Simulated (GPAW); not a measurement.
# Core-hole calculation of the S K edge in NbPS (Immm), part 2 of 3

What does one-electron theory with a core hole give for the S K edge of NbPS (Immm)?

GPAW 26.7.0; X-ray absorption from dipole matrix elements to empty bands, plane-wave PAW LDA.

So far. Step 2 (Ground state of the crystal): The mesh shows no gap, so the system is treated as a metal and the core electron is put at the Fermi level (neutral cell).

## (4) Spectrum with XCH, S atom 3

The holes are 5.8 Å apart. In GPAW the data set carries the hole's charge, so charge=0 means a charged cell and charge=-1 a neutral one. The excited electron is kept in the cell, where it fills the lowest empty states and screens the hole. After the field has converged, empty bands are computed with the density fixed and the dipole matrix elements are summed.

The absorber has 2 Nb at 2.59 Å and 2 Nb at 2.61 Å (distorted tetrahedral, site symmetry mm2).

File xas.py:

```python
import numpy as np
from ase import Atoms
from ase.parallel import parprint, paropen
from gpaw import GPAW, PW, FermiDirac, Mixer, MixerDif, setup_paths
from gpaw.test import gen
setup_paths.insert(0, '.')
gen('S', name='fch1s', xcname='LDA', corehole=(1, 0, 1), write_xml=True)
from gpaw.mpi import world
world.barrier()

atoms = Atoms('Nb4S4P4',
    cell=[[3.438, -4.725, 0],
     [3.438, 4.725, 0],
     [-1.719, 2.3625, 5.94]],
    scaled_positions=[[0.8732, 0.25, 0.2464],
     [0.3732, 0.75, 0.2464],
     [0.6268, 0.25, 0.7536],
     [0.1268, 0.75, 0.7536],
     [0.212, 0, 0.424],
     [0.712, 0.5, 0.424],
     [0.788, 0, 0.576],
     [0.288, 0.5, 0.576],
     [0.3675, 0.1325, 0],
     [0.8675, 0.6325, 0],
     [0.1325, 0.3675, 0],
     [0.6325, 0.8675, 0]],
    pbc=True)
atoms.calc = calc = GPAW(legacy_gpaw=True, mode=PW(430, force_complex_dtype=True), xc='LDA', setups={4: 'fch1s'},
    kpts={'size': (3, 3, 3), 'gamma': True}, occupations=FermiDirac(0.1),
    charge=-1, mixer=Mixer(0.1, 5, 50), maxiter=150,
    convergence={'density': 0.0001, 'eigenstates': 1e-6}, txt='scf.txt')
energy = atoms.get_potential_energy() + calc.get_reference_energy()
ef = calc.get_fermi_level()
out = dict(energy=energy, fermi=ef, forces=atoms.get_forces().tolist())
parprint(f'all-electron energy {energy:.4f} eV, Fermi level {ef:.4f} eV')
ev = np.array([[calc.get_eigenvalues(k, s) for k in range(len(calc.get_ibz_k_points()))] for s in range(calc.get_number_of_spins())])
out['homo'], out['lumo'], out['counts'] = ev[ev < ef].max(), ev[ev > ef].min(), sorted(set((ev < ef).sum((0, 2)).tolist()))
out['filled'] = (ev[:, 0] < ef).sum(1).tolist()

from ase.units import Ha
from gpaw.xas import dipole_matrix_elements
nb = int(calc.get_number_of_electrons() / 2) + 138
top, nb = nb, nb + 8 + nb // 12
nscf = calc.fixed_density(kpts={'size': (4, 4, 4), 'gamma': True}, nbands=nb,
    convergence={'bands': top, 'eigenstates': 5e-3}, maxiter=60, txt='nscf.txt')
cell = atoms.cell.array
ops = [cell.T @ U.T @ np.linalg.inv(cell.T) for U in nscf.wfs.kd.symmetry.op_scc]
E = np.arange(-6, 34, 0.1)
fwhm = np.interp(E, [4, 25], [0.9, 3.5])
Y, X, zero, highest = 0, 0, 1e9, 1e9
for spin in range(nscf.get_number_of_spins()):
    wfs = nscf.wfs
    mine = wfs.bd.get_slice()  # this rank's bands
    A = dipole_matrix_elements(wfs.setups[4])
    eps = np.zeros((wfs.kd.nibzkpts, nb))
    d = np.zeros((3, A.shape[1], wfs.kd.nibzkpts, nb), complex)
    for kpt in wfs.kpt_u:
        if kpt.s == spin and 4 in kpt.P_ani:
            eps[kpt.k, mine] = kpt.eps_n * Ha
            d[:, :, kpt.k, mine] = (kpt.weight * wfs.nspins / 2) ** 0.5 * np.inner(A, kpt.P_ani[4])
    world.sum(eps)
    world.sum(d)
    T = np.einsum('amkn,bmkn->abkn', d, d.conj()).real
    T = sum(np.einsum('ai,ijkn,bj->abkn', R, T, R) for R in ops) / len(ops)
    empty = eps > ef
    zero, highest = min(zero, eps[empty].min()), min(highest, eps[:, top - 1].min())
    lines = [(eps, T, empty)] if spin == 0 else lines + [(eps, T, empty)]
for eps, T, empty in lines:
    f = np.einsum('aakn->akn', T).reshape(3, -1)
    x = eps.ravel() - zero
    w = np.interp(x, E, fwhm) / 2.35482
    g = np.exp(-0.5 * ((E[:, None] - x) / w) ** 2) / (w * (2 * np.pi) ** 0.5)
    Y = Y + (f * empty.ravel()) @ g.T
    X = X + (f * ~empty.ravel()) @ g.T
out.update(E=E.round(2).tolist(), xas=Y.tolist(), xes=X.tolist(), zero=zero, valid=highest - zero, nk=len(eps), nb=nb)
for i in range(0, len(E), 10):
    parprint(f'{E[i]:7.2f}', *(f'{v:10.3e}' for v in Y[:, i]))
import json
with paropen('out.json', 'w') as f:
    json.dump(out, f)
```

Started as:

```bash
$ OMP_NUM_THREADS=1 mpirun -n 4 gpaw python xas.py
```

Numbers of over 12 decimals in the logs are rounded to 6 here.

What it wrote:

```text
Input parameters:
  charge: -1
  convergence: {density: 0.0001,
                eigenstates: 1e-06}
  kpts: {gamma: True,
         size: (3, 3, 3)}
  maxiter: 150
  mixer: {backend: pulay,
          beta: 0.1,
          method: separate,
          nmaxold: 5,
          weight: 50}
  mode: {ecut: 430.0,
         force_complex_dtype: True,
         name: pw}
  occupations: {fixmagmom: False,
                name: fermi-dirac,
                width: 0.1}
  setups: {4: fch1s}

Initialize ...

[... PAW data sets ...]

Reference energy: -493085.849371  # eV

Spin-paired calculation

[... convergence settings ...]
Symmetries present (total): 2
  [... symmetry matrices ...]

27 k-points: 3 x 3 x 3 Monkhorst-Pack grid
10 k-points in the irreducible part of the Brillouin zone
       k-points in crystal coordinates                weights
   0:     0.00000000    0.00000000    0.00000000          1/27
   1:     0.00000000    0.00000000    0.33333333          2/27
   2:     0.00000000    0.33333333    0.00000000          2/27
   3:     0.00000000    0.33333333    0.33333333          4/27
   4:     0.33333333   -0.33333333    0.00000000          4/27
   5:     0.33333333   -0.33333333    0.33333333          2/27
   6:     0.33333333    0.00000000    0.00000000          4/27
   7:     0.33333333    0.00000000    0.33333333          2/27
   8:     0.33333333    0.33333333    0.00000000          4/27
   9:     0.33333333    0.33333333    0.33333333          2/27

Wave functions: Plane wave expansion
  Cutoff energy: 430.000 eV
  Number of coefficients (min, max): 3881, 3926
  Pulay-stress correction: 0.000000 eV/Ang^3 (de/decut=0.000000)
  Using FFTW library
  Wavefunction extrapolation:
    Improved wavefunction reuse through dual PAW basis

Occupation numbers: Fermi-Dirac:
  width: 0.1000  # eV

Eigensolver
   Davidson(niter=2)

Densities:
  Coarse grid: 32*28*32 grid
  Fine grid: 64*56*64 grid
  Total Charge: 0.000000

Density mixing:
  Method: separate
  Backend: pulay
  Linear mixing parameter: 0.1
  old densities: 5
  Width of damping distribution: 1.1
  Damping of long wavelength oscillations: 50

[... Hamiltonian set-up ...]
Number of atoms: 12
Number of atomic orbitals: 84
Number of bands in calculation: 63
Number of valence electrons: 97
Bands to converge: occupied

... initialized

Initializing position-dependent things.

Density initialized from atomic densities
Creating initial wave functions:
  63 bands from LCAO basis set

                Nb

              S
             Nb

         S S     SNb

             P        P
               Nb
            P       P

Atomic positions and initial magnetic moments

Positions:
   0 Nb     3.438000   -2.362500    1.463616    ( 0.0000,  0.0000,  0.0000)
   1 Nb     3.438000    2.362500    1.463616    ( 0.0000,  0.0000,  0.0000)
   2 Nb     1.719000   -0.000000    4.476384    ( 0.0000,  0.0000,  0.0000)
   3 Nb     1.719000    4.725000    4.476384    ( 0.0000,  0.0000,  0.0000)
   4 S      0.000000    0.000000    2.518560    ( 0.0000,  0.0000,  0.0000)
   5 S      3.438000    0.000000    2.518560    ( 0.0000,  0.0000,  0.0000)
   6 S      1.719000   -2.362500    3.421440    ( 0.0000,  0.0000,  0.0000)
   7 S      1.719000    2.362500    3.421440    ( 0.0000,  0.0000,  0.0000)
   8 P      1.719000   -1.110375    0.000000    ( 0.0000,  0.0000,  0.0000)
   9 P      5.157000   -1.110375    0.000000    ( 0.0000,  0.0000,  0.0000)
  10 P      1.719000    1.110375    0.000000    ( 0.0000,  0.0000,  0.0000)
  11 P      5.157000    1.110375    0.000000    ( 0.0000,  0.0000,  0.0000)

Unit cell:
           periodic     x           y           z      points  spacing
  1. axis:    yes    3.438000   -4.725000    0.000000    32     0.1574
  2. axis:    yes    3.438000    4.725000    0.000000    28     0.1986
  3. axis:    yes   -1.719000    2.362500    5.940000    32     0.1856

  Lengths:   5.843412   5.843412   6.619665
  Angles:   82.195190 116.191177 107.919301

Effective grid spacing dv^(1/3) = 0.1888

iter:   1  -119.515471
iter:   2  -115.753486   -0.86  -1.05
iter:   3  -111.778660   -0.52  -1.13
iter:   4  -112.053927   -2.01  -1.33
iter:   5  -111.401066   -1.22  -1.37
iter:   6  -111.346512   -2.27  -1.80
iter:   7  -111.317460   -2.49  -1.95
iter:   8  -111.303624c  -2.77  -2.18
iter:   9  -111.298443c  -3.90  -2.63
iter:  10  -111.298705c  -3.56  -2.81
iter:  11  -111.297214c  -4.46  -2.93
iter:  12  -111.297337c  -4.87  -3.22
iter:  13  -111.297321c  -5.75  -3.41
iter:  14  -111.297216c  -5.81  -3.48
iter:  15  -111.297220c  -6.25c -3.62
iter:  16  -111.297059c  -5.55  -3.64
iter:  17  -111.297125c  -6.46c -3.85
iter:  18  -111.297160c  -6.71c -4.02c

Converged after 18 iterations.

Dipole moment: (-0.031480, 0.043265, -0.026043) |e|*Ang

Energy contributions relative to reference atoms: (reference = -493085.849371)

Kinetic:        +57.650374
Potential:      -74.966639
External:        +0.000000
XC:             -93.145305
Entropy (-ST):   -0.239532
Local:           -0.715824
SIC:             +0.000000
--------------------------
Free energy:   -111.416926
Extrapolated:  -111.297160

Showing only first 2 kpts
 Kpt  Band  Eigenvalues  Occupancy
  0    46      9.32907    1.99990
  0    47     10.29614    1.13192
  0    48     10.31302    1.04827
  0    49     10.35988    0.81609

  1    46      8.97131    2.00000
  1    47     10.05183    1.87505
  1    48     10.26378    1.28624
[...]
Fermi level: 10.32268

No gap
No difference between direct/indirect transitions

Forces in eV/Ang:
  0 Nb   -0.06193    0.73711   -0.23527
  1 Nb    0.06193   -0.73711   -0.23527
  2 Nb    0.58360   -0.04501    0.59621
  3 Nb   -0.58360    0.04501    0.59621
  4 S     0.00000    0.00000   -0.09499
  5 S     0.00000    0.00000    0.24093
  6 S     0.00000    0.00000   -0.30353
  7 S     0.00000    0.00000   -0.28122
  8 P     0.03399   -0.54219   -0.04710
  9 P    -0.03812   -0.61362   -0.09460
 10 P     0.03812    0.61362   -0.09460
 11 P    -0.03399    0.54219   -0.04710
Scalar-relativistic atomic LDA calculation for S (Sulfur, Z=16)
Core hole in 1s state (1s occupation: 1.0)
450 radial gridpoints.
|------------------------------------------------|
|------------------------------------------------|
[... the atom generator's iteration count ...]

Energy contributions:
-------------------------
Kinetic:     +307.027779
XC:           -20.036781
Potential:   -593.463960
-------------------------
Total:       -306.472962

state      eigenvalue         ekin         rmax
-----------------------------------------------
1s^1.0 :   -94.587655   125.271961        0.063
2s^2.0 :    -9.346963    20.537295        0.374
2p^6.0 :    -7.528664    20.376522        0.303
3s^2.0 :    -1.141348     3.532854        1.290
3p^4.0 :    -0.722112     2.839097        1.384
-----------------------------------------------
(units: Bohr and Hartree)

Generating PAW setup
Kinetic energy of the core from tauc = 289.375410
Cutoffs:
rc(s)=1.840
rc(p)=1.850
rc(d)=1.700
rc(vbar)=1.720
rc(comp)=1.430
rc(nct)=1.850

Kinetic energy of the core states: 288.605682
Charge: 1.0
Core electrons: 9.0
Valence electrons: 6.0
Pseudo-core charge: 0.024693
Shape function alpha=4.890
Pseudo-electron charge 6.344591
state    eigenvalue         norm
--------------------------------
3s(2) :    -1.141348     1.235204
*s    :    -0.141348
3p(4) :    -0.722112     0.962372
*p    :     0.277888
*d    :     0.000000
--------------------------------

Diagonalizing with gridspacing h=0.050

state   all-electron     PAW
-------------------------------
3s:      -1.141348    -1.142157
3p:      -0.722112    -0.722797
*d:                   -0.153507
*f:                   -0.016109
-------------------------------
<dir> UserWarning: Initial realspace grid (28,28,32) inconsistent with symmetries.
  warnings.warn(
<dir> UserWarning: Using symmetrized grid: (32,28,32).

  warnings.warn('Using symmetrized grid: ({},{},{}).\n'.format(*N_c))
<dir> UserWarning: Initial realspace grid (28,28,32) inconsistent with symmetries.
  warnings.warn(
<dir> UserWarning: Using symmetrized grid: (32,28,32).

  warnings.warn('Using symmetrized grid: ({},{},{}).\n'.format(*N_c))
<dir> UserWarning: Initial realspace grid (28,28,32) inconsistent with symmetries.
  warnings.warn(
<dir> UserWarning: Using symmetrized grid: (32,28,32).

  warnings.warn('Using symmetrized grid: ({},{},{}).\n'.format(*N_c))
<dir> UserWarning: Initial realspace grid (28,28,32) inconsistent with symmetries.
  warnings.warn(
<dir> UserWarning: Using symmetrized grid: (32,28,32).

  warnings.warn('Using symmetrized grid: ({},{},{}).\n'.format(*N_c))
all-electron energy -493197.1465 eV, Fermi level 10.3227 eV
[...]
31.00  1.824e-06  2.494e-06  2.567e-06
  32.00  1.909e-06  2.738e-06  2.481e-06
  33.00  1.992e-06  2.886e-06  2.366e-06
```

Wall time 61 s (4 MPI ranks of AMD EPYC 9R14 (Zen 4), shared host); peak memory 0.42 GiB; 4 min of CPU time.

The S K spectrum, S atom 3, excited-electron core hole (neutral cell) (energy from the lowest empty level; intensity scaled to a mean of 1 over the first 20 eV; polarised curves are means over the symmetry-equivalent atoms):

```tsv
E (eV)	isotropic	ε ∥ x	ε ∥ y	ε ∥ z
-2.0	0.00	0.00	0.00	0.00
-0.5	0.07	0.07	0.11	0.04
1.0	1.07	0.92	1.39	0.92
2.5	1.98	1.04	2.14	2.76
4.0	0.75	0.46	0.94	0.87
5.5	0.50	0.55	0.39	0.56
7.0	0.74	0.86	0.56	0.79
8.5	1.03	1.13	0.87	1.09
10.0	1.15	1.07	1.42	0.96
11.5	1.12	1.08	1.25	1.02
13.0	0.96	0.92	1.20	0.77
14.5	0.82	0.82	0.77	0.88
16.0	0.89	0.92	0.66	1.07
17.5	1.02	1.16	0.82	1.08
19.0	0.95	1.05	0.87	0.94
20.5	0.96	0.90	1.01	0.97
22.0	1.04	0.96	1.16	0.98
23.5	1.01	1.03	1.10	0.90
25.0	0.94	1.00	1.00	0.84
26.5	0.88	0.91	0.88	0.84
28.0	0.85	0.80	0.83	0.91
29.5	0.86	0.72	0.86	0.98
31.0	0.89	0.71	0.97	1.00
```

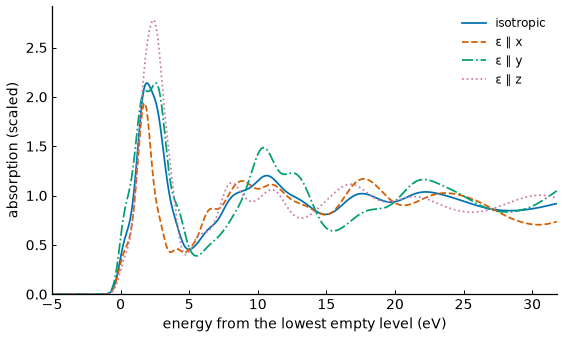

The S K edge, S atom 3, excited-electron core hole (neutral cell): main maxima at 1.9, 10.7 and 22.2 eV.

Main maxima below 24 eV (height): 1.9 eV (2.14), 10.7 eV (1.20), 17.6 eV (1.02) and 22.2 eV (1.04). A K edge sees empty p states; the first features are S p mixed into the empty d states of the Nb neighbours, and the broad ones above probably into the cations' higher empty bands.

The total-energy difference is 2473.80 eV. One term is added: -16.82 eV, since the hole is spin-paired here and a spin-polarised one costs that much less in the free atom (computed apart). The photon energy is then 2456.98 eV. The functional leaves an error in such absolute values: in the free atom LDA prices this hole 9.1 eV below PBE (computed apart), and PBE is itself good to a few eV.

## (5) Cell without a hole, the energy reference

The cell and mesh change for the next run, so it gets a reference energy of its own.

File scf.py:

```python
import numpy as np
from ase import Atoms
from ase.parallel import parprint, paropen
from gpaw import GPAW, PW, FermiDirac, Mixer, MixerDif, setup_paths
from gpaw.test import gen
setup_paths.insert(0, '.')
gen('S', name='nch1s', xcname='LDA', corehole=(1, 0, 0), write_xml=True)
from gpaw.mpi import world
world.barrier()

atoms = Atoms('Nb2S2P2',
    cell=[[-3.438, 0, 0],
     [0, 4.725, 0],
     [1.719, -2.3625, -5.94]],
    scaled_positions=[[0.8768, 0.3768, 0.7536],
     [0.1232, 0.6232, 0.2464],
     [0.788, 0.788, 0.576],
     [0.212, 0.212, 0.424],
     [0.5, 0.765, 0],
     [0.5, 0.235, 0]],
    pbc=True)
atoms.calc = calc = GPAW(legacy_gpaw=True, mode=PW(430, force_complex_dtype=True), xc='LDA', setups={2: 'nch1s'},
    kpts={'size': (5, 5, 5), 'gamma': True}, occupations=FermiDirac(0.1),
    charge=0, mixer=Mixer(0.1, 5, 50), maxiter=150,
    convergence={'density': 0.0001, 'eigenstates': 1e-6}, txt='scf.txt')
energy = atoms.get_potential_energy() + calc.get_reference_energy()
ef = calc.get_fermi_level()
out = dict(energy=energy, fermi=ef, forces=atoms.get_forces().tolist())
parprint(f'all-electron energy {energy:.4f} eV, Fermi level {ef:.4f} eV')
ev = np.array([[calc.get_eigenvalues(k, s) for k in range(len(calc.get_ibz_k_points()))] for s in range(calc.get_number_of_spins())])
out['homo'], out['lumo'], out['counts'] = ev[ev < ef].max(), ev[ev > ef].min(), sorted(set((ev < ef).sum((0, 2)).tolist()))
out['filled'] = (ev[:, 0] < ef).sum(1).tolist()
import json
with paropen('out.json', 'w') as f:
    json.dump(out, f)
```

Started as:

```bash
$ OMP_NUM_THREADS=1 mpirun -n 4 gpaw python scf.py
```

What it wrote:

```text
Input parameters:
  convergence: {density: 0.0001,
                eigenstates: 1e-06}
  kpts: {gamma: True,
         size: (5, 5, 5)}
  maxiter: 150
  mixer: {backend: pulay,
          beta: 0.1,
          method: separate,
          nmaxold: 5,
          weight: 50}
  mode: {ecut: 430.0,
         force_complex_dtype: True,
         name: pw}
  occupations: {fixmagmom: False,
                name: fermi-dirac,
[...]
warnings.warn('Using symmetrized grid: ({},{},{}).\n'.format(*N_c))
<dir> UserWarning: Using symmetrized grid: (32,32,32).

  warnings.warn('Using symmetrized grid: ({},{},{}).\n'.format(*N_c))
<dir> UserWarning: Initial realspace grid (18,24,32) inconsistent with symmetries.
  warnings.warn(
<dir> UserWarning: Using symmetrized grid: (32,32,32).

  warnings.warn('Using symmetrized grid: ({},{},{}).\n'.format(*N_c))
all-electron energy -247835.4961 eV, Fermi level 10.1972 eV
[key lines of the parts left out:]
Converged after 17 iterations.
Dipole moment: (-0.000000, 0.000000, -0.000000) |e|*Ang
Free energy:    -50.105754
Fermi level: 10.19715
```

It took 15 s on 4 MPI ranks; peak memory 0.24 GiB.

(Continued in part 3 of 3.)

[Banner, clock and machine lines of the logs are left out without a mark of their own.]

[Logs are printed without paths, hosts, clocks, repeated set-up lines and the standing remarks that a program may print on its own settings, such as how far it seeks lower states.]

[Hosts, paths, dates, database ids (printed as entryN), source tags and the programs' standing remarks are cut or masked in the printed files.]

[Lists of maxima count a maximum above −3 eV only where it reaches 4 % of the highest in the window and stands out from its surroundings by 2 % of it (1.5 % where it reaches 55 %); shoulders and weaker maxima are passed over, and of the rest the first, up to two pre-edge ones and the few strongest are named.]
